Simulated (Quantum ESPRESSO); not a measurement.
# Bands of TlBr along high-symmetry lines

TlBr (space group Pm3̄m, No. 221), a = 3.980 Å. The plot shows bands calculated in Quantum ESPRESSO with the PBE functional and spin–orbit coupling (a plane-wave cutoff of 1034 eV). Dots are the computed points. Zero is the top of the valence band.

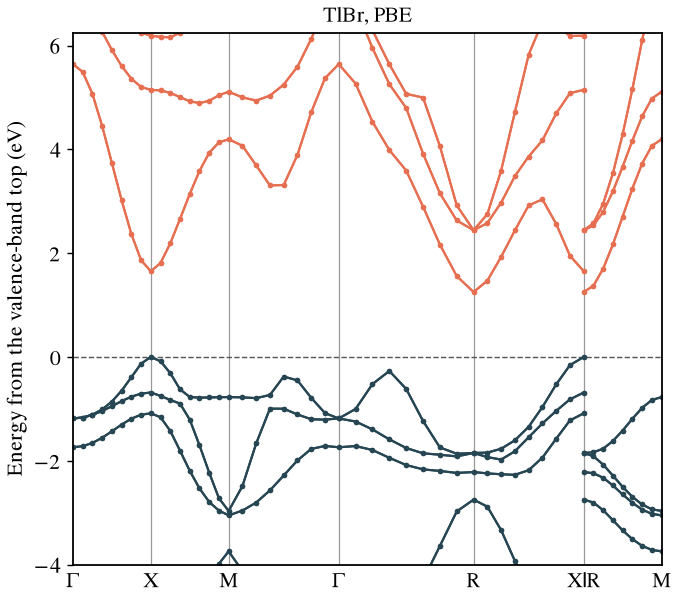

**Where on the path is the highest filled state?** At X.

**Where is the bottom of the conduction band?** At R.

**Is the gap on this path direct, and how large is it?** Indirect, 1.25 eV; the smallest vertical gap is 1.65 eV.

PBE as a rule gives too small a gap, so the measured one is probably larger.

Measured cost of this study's runs, whether or not they are used above (Quantum ESPRESSO's pw.x, PBE, spin-orbit, TlBr, 2 atoms, cutoff 76 Ry), all on 4 MPI ranks of Arm Neoverse V2, shared host:

| run | k-mesh | wall time |
| --- | --- | --- |
| SCF | 6×6×6 | 34 s |
| bands at fixed density | – | 23 s |

Each time is that of one step. Some steps read the files of earlier runs, which need not all be listed here.

[This study's Quantum ESPRESSO runs used version 7.5.]
